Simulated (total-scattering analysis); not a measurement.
# Liquid dimethyl carbonate: G(r) peak by peak

Liquid dimethyl carbonate at 440 K, in a periodic box of 756 atoms; classical molecular dynamics, MMFF94 bonds, angles, torsions, charges and radii (Halgren, J. Comput. Chem. 17, 490 (1996)) in harmonic and 12-6 forms. The density is 1.07 g/cm³, the mean pressure 0.4 GPa at fixed volume. All curves are averages over 8.4 ps.

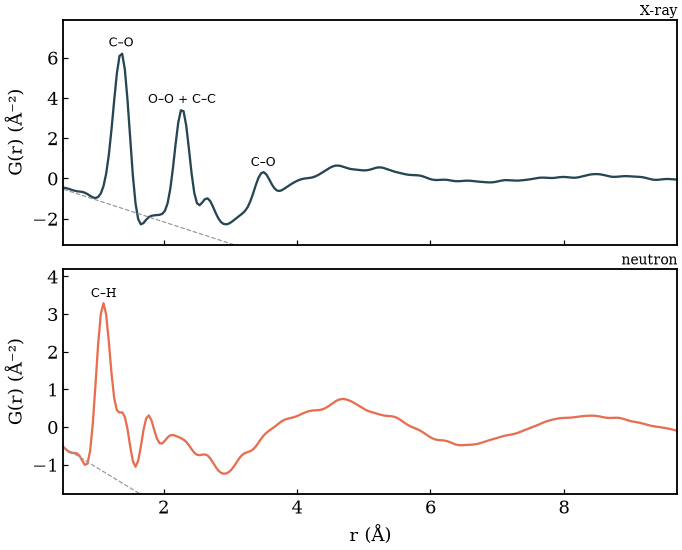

In the X-ray curve the peak at 1.37 Å comes mainly from C–O pairs, that at 2.28 Å from O–O and C–C pairs together and that at 3.49 Å from C–O pairs. In the neutron curve the peak at 1.10 Å comes mainly from C–H pairs. X-rays bring out C–O (38 % of their weight at Q = 0, 12 % for neutrons), neutrons H–H (27 % against 2 %). Hydrogen is taken as deuterium. The dashed line is −4πρ₀r, with 0.0858 atoms per Å³; G(r) runs along it at small r, where there are no pairs. The curves include the broadening of a measurement up to Q = 25 Å⁻¹ with a Lorch window.

Measured cost: 1.8 min on 1 thread of Arm Neoverse V2, shared host (LAMMPS, dynamics of 48300 steps in all, H2CO, 756 atoms).

[The MMFF94 radii named for the starting cell were scaled by 0.96; in molecules described by MMFF94, hydrogen bound to N, O or S took a small fixed 12-6 site in their place.]
